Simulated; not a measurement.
# Ca (Fm-3m, 1 atom in the cell): phonons and vibrational spectra, part 2 of 2

Task: relax Ca (Fm-3m, 1 atom in the cell), then find its harmonic phonons.

DFT PBEsol, scalar-relativistic, plane waves, PAW.

So far. Step 3 (Relaxing to small forces for the phonons): The forces vanish by symmetry and the pressure is -0.006 GPa, within the tolerances set. The cell now holds 40.56 Å³/atom. The relaxed cell has a = 5.454 Å (conventional setting).

### 4. The dispersion

Stability and thermal properties need the whole zone. Linear response on a 4×4×4 q mesh gives force constants as far as a supercell of that size would.

File input.yaml:

```yaml
crystal:
  lattice:
    - [0.0, 2.7270962921, 2.7270962921]
    - [2.7270962921, 0.0, 2.7270962921]
    - [2.7270962921, 2.7270962921, 0.0]
  atoms:
    - { symbol: Ca, position: [0.0, 0.0, 0.0] }
kpoints:
  mp_grid: { grid: [16, 16, 16] }
hamiltonian:
  xc: pbesol
scf:
  occupations: { method: methfessel_paxton, width: 0.2 }
output:
  eigenvalues: true
phonons:
  method: dfpt
  qmesh: [4, 4, 4]
  temperatures: { t_max: 1000, t_step: 50 }
  qpath:
    path:
      - [[0.0, 0.0, 0.0], [0.5, 0.0, 0.5], [0.625, 0.25, 0.625]]
      - [[0.375, 0.375, 0.75], [0.0, 0.0, 0.0], [0.5, 0.5, 0.5], [0.5, 0.25, 0.75], [0.5, 0.0, 0.5]]
    npoints: 10
```

The run is started by

```console
> dft run input.yaml --threads 4 --pin off --max-ram 7168MiB --backend cpu --events-out ev --progress --plain --runs-dir out
```

Numbers of over 12 decimals in the logs are rounded to 6 here.

What it wrote:

```text
[...]
Crystal: 1 atoms, lattice volume = 40.563 Å³
Basis set: ecut = 420 eV, 821 PW (Γ), exchange–correlation on 54×54×54 points (8 copies of the dense FFT grid, shifted against one another)
Bands: 9, of which v1, the nominal top of the filled ones, is band 5 counted from 1 (4 counted from 0)
Symmetry: 48 space group operations
k-points: 145 of 4096
[...]
SCF iter   1: F=—  HF=-1793.733640 eV  |F-HF|=—  |Δ(HF+E_count)|=         —  Δρ=2.12e-3  dr2=1.72e-3  ethr=1.77e-3  ⟨swp⟩=5.4  Hψ=10097  notcnv=0
[...]
SCF iter   7: F=-1793.732982 eV  HF=-1793.732982 eV  |F-HF|=4.55e-13  |Δ(HF+E_count)|=  6.82e-12  S|Δr|=    0.00e0  Δρ=2.31e-8  dr2=1.16e-13  ethr=1.00e-12  ⟨swp⟩=5.0  Hψ=4628  notcnv=0
SCF 1 converged in 7 iterations: F = -1793.732982 eV  dr2 = 1.16e-13
[...]
NSCF: frozen V_eff on 145 k-points
[...]
DFPT response loops at q = (0, 0, 0) (fractional): preconditioner auto → Kerker (q_TF=auto, 2.160 Å⁻¹) (partly filled bands, converged f_vac=0.000); β = 1.00, the filter's whole step (`scf.mixing.beta` (0.50) is not read by the response loops under this deck's `scf.mixing.preconditioner`; to damp them name `kerker` or `kerker_dos`, under which they read `scf.mixing.beta`, and type it under 1.00, their step now; both keys bind the ground state too); Broyden in place of MSR1
[...]
SCF converged after 7 iterations
[...]
Free energy (F): -1793.732982 eV
[...]
Internal energy: -1793.729605 eV  (E = F + TS)
E sigma→0 (E₀):  -1793.732138 eV
Entropy (-TS):   -0.003378 eV (-3.378 meV/atom)
Fermi energy:    5.153704 eV
[...]
--- Band table (eV; the first three rows and the last of 145) ---
[...]
--- Phonons (Γ-DFPT): 1 representative perturbation + reference (Σ response iterations 3) ---
  ASR residual: 1.088e-5 → 0.000e0 eV/Å²; symmetrization residual: 1.184e-13 eV/Å²
  ASR residual per site (eV/Å²): 1.09e-5
  Γ frequencies (cm⁻¹): 0.00 0.00 0.00
--- Phonons (arbitrary-q DFPT): 8 irreducible q on the 4×4×4 mesh ---
  q = [0.0000, 0.0000, 0.0000] (star 1, of the zone-centre solve; hermiticity 1.24e-9, symmetrization 1.09e-8): 0.00 0.00 0.00
  q = [0.0000, 0.0000, 0.2500] (star 8, 1 solved perturbation on 2176 of 4096 k-point pairs; hermiticity 1.49e-13, symmetrization 2.37e-13): 53.11 53.11 117.52
[...]
q = [0.0000, 0.2500, 0.2500] (star 6, 2 solved perturbations in 1808 linear systems a pass and spin channel, the states on 1160 of 4096 k-point pairs; hermiticity 1.49e-13, symmetrization 1.07e-13): 92.30 92.30 113.79
[...]
sum rule: each row above includes the acoustic sum rule's correction from the zone centre's row sums; it moved no ω² by more than (0.27 cm⁻¹)²
  mesh force constants: q→R imaginary residual 0.00e0; ASR residual 1.088e-5 → 0.000e0 eV/Å²; symmetrization residual 8.882e-16 eV/Å²
  interpolated dispersion: 62 rows × 3 modes
  density of states and harmonic sums: on the 20×20×20 q-mesh, interpolated from the force constants of a 4×4×4 supercell (no non-analytic term)
  largest difference from the sums on the solved wave vectors: F 1.27e-2 eV, S 1.67e-5 and C_V 4.01e-6 eV/K
  zero-point energy: 0.021304 eV/cell   skipped modes (ω ≤ 0): 3   left out of the sums: 1.25e-4 of the cell's modes: C_V's classical limit lies that fraction below 3 k_B per atom; for a crystal, a wire or a layer, F and S can be off by more, and a phonons.interpolated_qmesh denser along its periods is the remedy for the sampling
```

The job ended after 1.8 min (4 threads of Arm Neoverse V2, shared host; peak memory 3.2 GiB; 6.9 min of CPU time).

In the SCF lines HF is the Harris–Foulkes energy and dr2 the Hartree energy of the density residual, in eV; the loop may stop once dr2 is under the threshold and the program's other checks hold. Hψ counts applications of the Hamiltonian.

Numbers from this step:

* sum-rule residual before enforcement: 1.09e-5 eV/Å²
* lowest frequency on the path: 0 cm⁻¹
* highest frequency on the path or at a solved wavevector: 170.9 cm⁻¹
* mean frequency: 114.6 cm⁻¹
* Debye temperature (second moment): 221 K
* logarithmic mean frequency: 108.8 cm⁻¹
* lowest mode on the q mesh (acoustic modes at Γ apart): 53.11 cm⁻¹
* zero-point energy per atom: 21.3 meV
* heat capacity at 300 K: 24.27 J/(mol atoms K)
* vibrational entropy at 300 K: 41.51 J/(mol atoms K)

Frequencies (cm⁻¹) solved at each irreducible wavevector; negative means imaginary. Frequencies by wavevector, by row:

```tsv
q in reciprocal lattice units	star	mode 1	mode 2	mode 3
0 0 0	1	0	0	0
0 0 0.25	8	53.1	53.1	117.5
0 0 -0.5	4	78.7	78.7	158.1
0 0.25 0.25	6	92.3	92.3	113.8
0 0.25 -0.5	24	107.3	119.9	156.8
0 0.25 -0.25	12	74.4	126.2	137.7
0 -0.5 -0.5	3	131	131	170.9
0.25 -0.5 -0.25	6	110.5	152.8	152.8
```

Interpolated from a 4×4×4 q mesh. Phonon branches along the path, in cm⁻¹:

```tsv
point	branch 1	branch 2	branch 3
Γ	0	0	0
X	131	131	171
U	115	138	161
jump to K	115	138	161
Γ	0	0	0
L	79	79	158
W	110	153	153
X	131	131	171
```

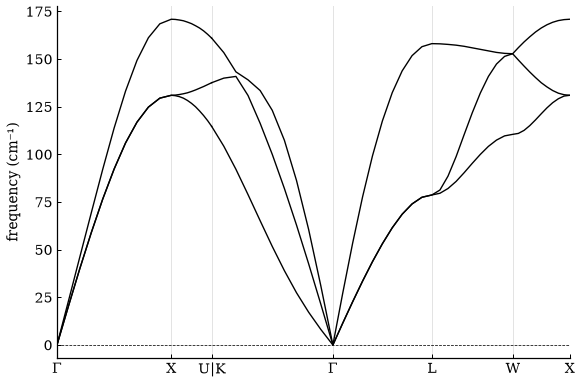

Phonon branches along the path.

The phonon density of states has structure finer than the step of the table below, so its rows give means over 10 cm⁻¹, whole bins alone (the curve runs from 1 to 171 cm⁻¹). Peaks (cm⁻¹: height): 109.0: 0.0341, 155.0: 0.0645.

Tetrahedra on a 20×20×20 mesh, mean over bins of 2 cm-1. Interpolated from a 4×4×4 q mesh. The phonon density of states by wavenumber; means over each step:

```tsv
wavenumber (cm⁻¹)	phonon density of states (1/cm⁻¹/cell)
10	2.2e-4
20	0.00105
30	0.00232
40	0.00394
50	0.00613
60	0.00899
70	0.0135
80	0.0222
90	0.0266
100	0.0301
110	0.0319
120	0.0273
130	0.0289
140	0.0286
150	0.0351
160	0.0293
```

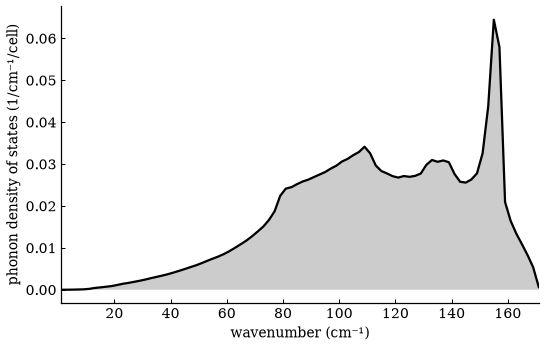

Phonon density of states against wavenumber.

Second derivatives of the energy by pair, one row for each kind of neighbour of each atom listed. Each entry sums the pair over the periodic images of the supercell that the q mesh stands for, and in a polar crystal it holds the long-range dipole part too. Force constants by pair, by row:

```tsv
atom	neighbour	distance (Å)	third of the trace (eV/Å²)	along the pair's line (eV/Å²)
Ca1	itself	0	2.092	–
Ca1	Ca	3.857	-0.1884	-0.5155
Ca1	Ca	5.454	0.0439	0.1305
Ca1	Ca	6.68	-0.0044	-0.0202
```

Harmonic thermodynamic functions per atom, from the density of states. Interpolated from a 4×4×4 q mesh. Thermodynamic functions, by row:

```tsv
T (K)	F_vib (meV/atom)	S (J/mol-atom/K)	C_V (J/mol-atom/K)
0	21.3	0	0
50	20.45	5.56	11.24
100	14.64	16.58	19.8
200	-11.13	31.81	23.48
300	-49.43	41.51	24.27
400	-96.27	48.54	24.56
500	-149.5	54.04	24.7
600	-207.9	58.55	24.77
700	-270.7	62.37	24.82
800	-337.1	65.69	24.84
900	-406.7	68.61	24.86
1000	-479.2	71.23	24.88
```

Harmonic mean-square displacement, third of the trace. Interpolated from a 4×4×4 q mesh. Mean square displacements, by row:

```tsv
T (K)	Ca1 U_eq (Å²)
0	0.00417
100	0.00832
300	0.0224
600	0.0443
```

Symmetry leaves 8 wavevectors to solve. The lowest mode among them, the acoustic zeros apart, lies at q = (0, 0, 0.25) and is real, 53.1 cm⁻¹.

### 5. Results

* space group after relaxation (within 0.01 Å): Fm-3m
* volume per atom: 40.6 Å³
* electronic character: no gap on this mesh
* lowest mode on the q mesh (acoustic modes at Γ apart): 53.1 cm⁻¹
* highest frequency on the path or at a solved wavevector: 171 cm⁻¹
* zero-point energy per atom: 21.3 meV
* heat capacity at 300 K: 24.3 J/(mol atoms K)
* vibrational entropy at 300 K: 41.5 J/(mol atoms K)
* Debye temperature (second moment): 221 K
* imaginary modes on the 4×4×4 q mesh: none

The structure is a minimum as far as tested: no mode is imaginary at the 8 irreducible wavevectors of the 4×4×4 mesh, and the softest away from the acoustic zeros lies at 53 cm⁻¹. With no gap, or one that is small against the smearing, the frequencies hang on the k mesh and the smearing, most of all near Kohn anomalies. These are harmonic frequencies at zero temperature: anharmonic shifts, linewidths and thermal expansion are left out.

[Logs are printed without paths, hosts, clocks, repeated set-up lines and the standing remarks that a program may print on its own settings, such as how far it seeks lower states.]

[Hosts, paths, dates, database ids (printed as entryN), source tags and the programs' standing remarks are cut or masked in the printed files.]
